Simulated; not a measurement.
# AlP (F-43m): thermal expansion under pressure, part 3 of 4

Wanted: expansion, heat capacity and stiffness of AlP along isobars.

DFT RPBE, scalar-relativistic, plane waves, PAW.

So far. Step 2 (Probe on a coarse mesh): The start is under 4.5 GPa at this level and looks like an insulator or semiconductor on this mesh. Step 4 (Relaxing to small residual forces and stress): The residual pressure is 0.0054 GPa, small enough for phonons.

The database entry behind the starting cell differs from later determinations by our own check (0.1 to 0.3 % short, probably kX units), so it need not match the best structure at ambient conditions.

## 7. Phonons on strained cells, pressure 2 GPa

Thermal expansion follows from how the free energy of the vibrations (and of the electrons in a metal) changes with strain, so the program makes strained cells, their phonons and a fit in one run.

input.yaml

```yaml
crystal:
  lattice:
    - [0.0, 2.7495945155, 2.7495945155]
    - [2.7495945155, 0.0, 2.7495945155]
    - [2.7495945155, 2.7495945155, 0.0]
  atoms:
    - { symbol: Al, position: [0.0, 0.0, 0.0] }
    - { symbol: P, position: [0.25, 0.25, 0.25] }
kpoints:
  mp_grid: { grid: [8, 8, 8] }
hamiltonian:
  xc: rpbe
scf:
  occupations: { method: fixed }
output:
  eigenvalues: true
phonons:
  method: dfpt
  qmesh: [4, 4, 4]
  temperatures: { t_max: 800.0, t_step: 50 }
  thermal_expansion: { pressure: 2.0 }
```

On the command line:

```
$ dft run input.yaml --threads 4 --pin off --max-ram 8192MiB --backend cpu --events-out ev --progress --plain --runs-dir out
```

Numbers of over 12 decimals in the logs are rounded to 6 here.

Output:

```text
[...]
Crystal: 2 atoms, lattice volume = 41.575 Å³
Basis set: ecut = 487.2 eV, 965 PW (Γ), exchange–correlation on 60×60×60 points (8 copies of the dense FFT grid, shifted against one another)
Bands: 8, of which v1, the nominal top of the filled ones, is band 4 counted from 1 (3 counted from 0)
Symmetry: 24 space group operations
[...]
k-points: 29 of 512 (time reversal used)
[...]
SCF iter   1: F=—  HF=-1300.646029 eV  |F-HF|=—  |Δ(HF+E_count)|=         —  Δρ=1.72e-3  dr2=1.04e-3  ethr=1.77e-3  ⟨swp⟩=5.4  Hψ=1702  notcnv=0  defer=51
[...]
SCF iter   8: F=-1300.645778 eV  HF=-1300.645778 eV  |F-HF|=4.55e-13  |Δ(HF+E_count)|=  1.03e-10  Δρ=3.35e-8  dr2=6.25e-13  ethr=1.00e-12  ⟨swp⟩=8.6  Hψ=2004  notcnv=0
SCF 1 converged in 8 iterations: F = -1300.645778 eV  dr2 = 6.25e-13
[...]
relax step   1: F+E_penalty+E_count = -1300.64577784 eV  Δ(F+E_penalty+E_count) = +0.000e0 eV  max|allowed force component| = 1.850e-16 eV/Å  Δτ_max = 0.0000 Å  (8 SCF iters, accepted)
SCF converged after 8 iterations
Free energy (F): -1300.645778 eV
[...]
Internal energy: -1300.645778 eV  (E = F + TS)
E sigma→0 (E₀):  -1300.645778 eV
Fermi energy:    4.921172 eV
[...]
--- Stress (GPa, compression-positive) ---
        2.004521      -0.000000      -0.000000
        0.000000       2.004521       0.000000
       -0.000000       0.000000       2.004521
  P = ⅓ Tr σ = 2.0045 GPa (20.045 kbar)
--- Band table (eV; the first three rows and the last of 29) ---
[...]
── thermal expansion: 3 new cells, 3 in all ──
thermal expansion: relaxation of cell 2
thermal expansion: relaxation of cell 3
── thermal expansion: 2 new cells, 5 in all ──
thermal expansion: relaxation of cell 4
thermal expansion: lower-state search of cell 4
thermal expansion: phonons of cell 4
thermal expansion: relaxation of cell 5
thermal expansion: phonons of cell 5
── thermal expansion: 5 new cells, 10 in all ──
thermal expansion: relaxation of cell 6
thermal expansion: relaxation of cell 7
thermal expansion: relaxation of cell 8
thermal expansion: relaxation of cell 9
thermal expansion: relaxation of cell 10
thermal expansion: phonons of cell 6
thermal expansion: phonons of cell 7
--- Relaxed structure (1 steps of the walk, 1 accepted, 0 SCFs on fresh bases) ---
  F+E_penalty+E_count = -1300.64577784 eV   max|allowed force component| = 1.850e-16 eV/Å
  atoms:
    - { symbol: Al, position: [0.0, 0.0, 0.0] }
    - { symbol: P, position: [0.25, 0.25, 0.25] }
--- Thermal expansion: 10 cells in 3 rounds, 2 GPa ---
  no lower state was reached at cell 4
  without vibrations: a 3.88858, b 3.88858, c 3.88858 Å, V 41.5775 Å³, B 87.22 GPa
  at 0 K: a 3.89486, b 3.89486, c 3.89486 Å, V 41.7791 Å³, B 85.87 GPa
  zero-point expansion: a +0.161, b +0.161, c +0.161, V +0.485 %
[...]
0.00    3.89486    3.89486    3.89486    41.7791 |    0.00    0.00    0.00    0.00 |    3.13 |     0.000     0.000 |    85.87    85.87
   100.00    3.89471    3.89471    3.89471    41.7745 |   -0.36   -0.36   -0.36   -1.07 |    5.26 |    16.924    16.924 |    85.72    85.72
   200.00    3.89504    3.89504    3.89504    41.7850 |    1.96    1.96    1.96    5.88 |    8.08 |    33.829    33.814 |    85.09    85.12
   298.15    3.89607    3.89607    3.89607    41.8181 |    3.27    3.27    3.27    9.82 |       - |    41.322    41.261 |    84.28    84.41
   350.00    3.89677    3.89677    3.89677    41.8408 |    3.67    3.67    3.67   11.02 |   10.46 |    43.446    43.356 |    83.83    84.01
   450.00    3.89831    3.89831    3.89831    41.8904 |    4.17    4.17    4.17   12.52 |   11.38 |    45.904    45.756 |    82.95    83.22
   550.00    3.90000    3.90000    3.90000    41.9449 |    4.49    4.49    4.49   13.46 |   12.04 |    47.267    47.061 |    82.06    82.42
   650.00    3.90180    3.90180    3.90180    42.0029 |    4.71    4.71    4.71   14.12 |   12.56 |    48.106    47.840 |    81.16    81.61
   750.00    3.90367    3.90367    3.90367    42.0634 |    4.88    4.88    4.88   14.64 |   12.98 |    48.667    48.340 |    80.26    80.81
   800.00    3.90463    3.90463    3.90463    42.0944 |    4.96    4.96    4.96   14.87 |   13.16 |    48.883    48.525 |    79.82    80.41
[...]
vibrations' free energy: its fit passes through its cells
  the electrons' free energy at temperature is not in it: every band gap is over 0.83 eV
  free energies summed between the sampled wave vectors
[...]
band gaps on the cells' k-points are 1.645 to 1.769 eV
```

The job ended after 3.4 min (4 threads of Arm Neoverse V2, shared host; peak memory 0.82 GiB).

This step gave:

```yaml
pressure: 2.005 GPa
volume_expansion_coefficient_at_298_k: 9.818 1e-6/K
c_p_at_298_k: 20.66 J/mol-atom/K
entropy_at_298_k: 21.08 J/mol-atom/K
isothermal_bulk_modulus_at_298_k: 84.28 GPa
grueneisen_parameter_at_298_k: 0.5051
volume_at_298_k: 20.91 Å³/atom
principal_linear_expansion_coefficients_at_298_k: 3.273, 3.273, 3.273 1e-6/K
```

Strained cells of the study; zero-point energy where phonons were solved; the pressures are stresses at a fixed cutoff and can carry an offset from the finite basis. Expansion cells, by row:

```
cell  |a| (Å)  |b| (Å)  |c| (Å)  V (Å³/atom)  E - E_lowest (meV/atom)  pressure, compression positive (GPa)  gap (eV)  zero-point energy (meV/atom)
   1    3.889    3.889    3.889        20.79                    3.111                                     2     1.707                             -
   2     3.92     3.92     3.92        21.29                        0                                 0.014     1.755                             -
   3    3.858    3.858    3.858         20.3                    12.54                                 4.189     1.658                             -
   4    3.889    3.889    3.889        20.79                    3.047                                 1.979     1.708                          55.9
   5    3.908    3.908    3.908        21.11                     0.42                                 0.714     1.738                         55.08
   6    3.898    3.898    3.898        20.94                    1.517                                 1.379     1.722                         55.52
   7    3.916    3.916    3.916        21.23                    0.045                                  0.23     1.749                         54.76
   8     3.85     3.85     3.85        20.18                     15.8                                 4.749     1.645                             -
   9    3.869    3.869    3.869        20.48                    8.147                                 3.323     1.677                             -
  10     3.93     3.93     3.93        21.46                    0.297                                 -0.59     1.769                             -
```

Quasi-harmonic; a, b, c are the run's own cell vectors. Expansion, by row:

```
T (K)  a (Å)  b (Å)  c (Å)  alpha (deg)  beta (deg)  gamma (deg)  cell volume (Å³/cell)  alpha_a (1e-6/K)  alpha_b (1e-6/K)  alpha_c (1e-6/K)  alpha_V (1e-6/K)  C_P (J/mol-atom/K)  C_V (J/mol-atom/K)  S (J/mol-atom/K)  B_T (GPa)  B_S (GPa)  Grueneisen  extrapolation  fit error (1e-6/K)
    0  3.895  3.895  3.895           60          60           60                  41.78                 0                 0                 0                 0                   0                   0                 0      85.87      85.87           -              0                   0
   50  3.895  3.895  3.895           60          60           60                  41.78              -0.5              -0.5              -0.5             -1.49               2.825               2.825             1.046      85.85      85.86      -0.569              0                   0
  100  3.895  3.895  3.895           60          60           60                  41.77             -0.36             -0.36             -0.36             -1.07               8.462               8.462             4.749      85.72      85.72      -0.136              0                   0
  150  3.895  3.895  3.895           60          60           60                  41.78              0.86              0.86              0.86              2.57               13.41               13.41             9.158      85.44      85.45       0.206              0                   0
  200  3.895  3.895  3.895           60          60           60                  41.78              1.96              1.96              1.96              5.88               16.91               16.91             13.53      85.09      85.12       0.372              0                   0
  250  3.896  3.896  3.896           60          60           60                   41.8              2.75              2.75              2.75              8.24                19.2               19.19             17.57      84.69      84.77       0.458              0                0.01
298.1  3.896  3.896  3.896           60          60           60                  41.82              3.27              3.27              3.27              9.82               20.66               20.63             21.08      84.28      84.41       0.505              0                0.01
  300  3.896  3.896  3.896           60          60           60                  41.82              3.29              3.29              3.29              9.87               20.71               20.68             21.21      84.27      84.39       0.506              0                0.01
  350  3.897  3.897  3.897           60          60           60                  41.84              3.67              3.67              3.67             11.02               21.72               21.68             24.48      83.83      84.01       0.537              0                0.01
  400  3.898  3.898  3.898           60          60           60                  41.86              3.96              3.96              3.96             11.87               22.44               22.38             27.43      83.39      83.61       0.558              0                0.01
  450  3.898  3.898  3.898           60          60           60                  41.89              4.17              4.17              4.17             12.52               22.95               22.88             30.11      82.95      83.22       0.573              0                0.01
  500  3.899  3.899  3.899           60          60           60                  41.92              4.35              4.35              4.35             13.04               23.34               23.25             32.55       82.5      82.82       0.584              0                0.01
  550    3.9    3.9    3.9           60          60           60                  41.94              4.49              4.49              4.49             13.46               23.63               23.53             34.79      82.06      82.42       0.593              0                0.01
  600  3.901  3.901  3.901           60          60           60                  41.97               4.6               4.6               4.6             13.81               23.87               23.75             36.85      81.61      82.01         0.6              0                0.01
  650  3.902  3.902  3.902           60          60           60                     42              4.71              4.71              4.71             14.12               24.05               23.92             38.77      81.16      81.61       0.606              0                0.01
  700  3.903  3.903  3.903           60          60           60                  42.03               4.8               4.8               4.8             14.39               24.21               24.06             40.56      80.71      81.21       0.611              0                0.01
  750  3.904  3.904  3.904           60          60           60                  42.06              4.88              4.88              4.88             14.64               24.33               24.17             42.23      80.26      80.81       0.616              0                0.01
  800  3.905  3.905  3.905           60          60           60                  42.09              4.96              4.96              4.96             14.87               24.44               24.26             43.81      79.82      80.41        0.62              0                0.01
```

Expansion coefficient against temperature; values in 1e-6/K:

```
temperature (K)  volume  principal 1
              0       0            0
             50   -1.49         -0.5
            100   -1.07        -0.36
            150    2.57         0.86
            200    5.88         1.96
            250    8.24         2.75
            298    9.82         3.27
            300    9.87         3.29
            350    11.0         3.67
            400    11.9         3.96
            450    12.5         4.17
            500    13.0         4.35
            550    13.5         4.49
            600    13.8          4.6
            650    14.1         4.71
            700    14.4          4.8
            750    14.6         4.88
            800    14.9         4.96
```

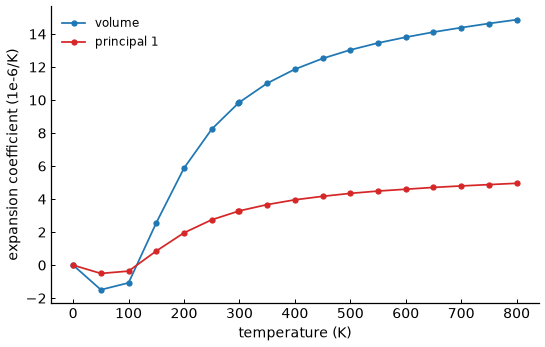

Expansion coefficient against temperature.

At 298 K the volume expansion is 9.82 × 10⁻⁶/K and B_T is 84.3 GPa. The program raised the cutoff to 487.2 eV by itself: with no cutoff typed, the study takes about 1.16 times the default for its relaxations and scales it with the volume for the phonons.

## 8. Relaxation under pressure, pressure 10 GPa

The study at pressure needs a start near its own equilibrium, so the cell is first relaxed to that pressure.

input.yaml

```yaml
crystal:
  lattice:
    - [0.0, 2.7717537071, 2.7717537071]
    - [2.7717537071, 0.0, 2.7717537071]
    - [2.7717537071, 2.7717537071, 0.0]
  atoms:
    - { symbol: Al, position: [0.0, 0.0, 0.0] }
    - { symbol: P, position: [0.25, 0.25, 0.25] }
kpoints:
  mp_grid: { grid: [8, 8, 8] }
hamiltonian:
  xc: rpbe
scf:
  occupations: { method: fixed }
output:
  forces: true
  stress: true
  eigenvalues: true
relax:
  adjacent_minimum: "off"
  f_tol: 0.001
  max_steps: 60
  cell: { stress_tol: 0.05, p_target: 10.0 }
```

Output:

```text
[...]
Crystal: 2 atoms, lattice volume = 42.589 Å³
Basis set: ecut = 420 eV, 869 PW (Γ), exchange–correlation on 54×54×54 points (8 copies of the dense FFT grid, shifted against one another)
Bands: 8, of which v1, the nominal top of the filled ones, is band 4 counted from 1 (3 counted from 0)
Symmetry: 24 space group operations
[...]
k-points: 29 of 512 (time reversal used)
[...]
0.000000       0.000000       9.978805
  P = ⅓ Tr σ = 9.9788 GPa (99.788 kbar)
--- Band table (eV; the first three rows and the last of 29) ---
[...]
--- Relaxed structure (4 steps of the walk, 4 accepted, 1 SCFs on fresh bases) ---
[...]
cell:  # Å, volume = 38.4519 Å³
    - [0, 2.678938, 2.678938]
    - [2.678938, 0, 2.678938]
    - [2.678938, 2.678938, 0]
  atoms:
    - { symbol: Al, position: [0, 0, 0] }
    - { symbol: P, position: [0.25, 0.25, 0.25] }
[key lines of the parts left out:]
SCF converged after 5 iterations
Free energy (F): -1300.533278 eV
Fermi energy:    5.685497 eV
```

It took 1.9 s on 4 threads; peak memory 0.31 GiB.

Relaxation path:

```
step  energy less that of the first step (eV)  largest force component (eV/Å)  pressure (GPa)  volume (Å³)
   1                                   0.0000                          0.0000            0.01        42.59
   2                                   0.1098                          0.0000            9.61        38.58
   3                                   0.1189                          0.0000           10.06        38.43
   4                                   0.1177                          0.0000           10.00        38.45
  5*                                   0.1181                          0.0000            9.98        38.45
```

Relaxation steps marked * repeat the geometry before them on a plane-wave basis chosen anew for their cell, so energy and pressure can jump there.

The run keeps the 24 symmetry operations that it works with, so distortions that break them were not tested.

```
conventional cell, symmetrised  before  after  change
                         a (Å)   5.544  5.358  -3.3 %
                         b (Å)   5.544  5.358  -3.3 %
                         c (Å)   5.544  5.358  -3.3 %
              volume (Å³/atom)   21.29  19.23  -9.7 %
```

The relaxed structure:

```cif
data_structure
_symmetry_space_group_name_H-M 'P 1'
_symmetry_Int_Tables_number 1
_cell_length_a 3.7886
_cell_length_b 3.7886
_cell_length_c 3.7886
_cell_angle_alpha 60.000
_cell_angle_beta 60.000
_cell_angle_gamma 60.000
_cell_volume 38.45
loop_
_atom_site_label
_atom_site_type_symbol
_atom_site_fract_x
_atom_site_fract_y
_atom_site_fract_z
_atom_site_occupancy
Al1 Al 0.00000 0.00000 0.00000 1
P2 P 0.25000 0.25000 0.25000 1
```

Numbers from this step:

| Property | Result |
| --- | --- |
| pressure | 9.979 GPa |
| gap on the k-mesh | 1.537 eV |
| volume per atom | 19.23 Å³ |

The cell shrank by 9.7 % in volume.

(Part 3 of 4 ends here.)

[Logs are printed without paths, hosts, clocks, repeated set-up lines and the standing remarks that a program may print on its own settings, such as how far it seeks lower states.]

[Hosts, paths, dates, database ids (printed as entryN), source tags and the programs' standing remarks are cut or masked in the printed files.]

[A step with changed settings may run another functional than the one named; its input shows which.]
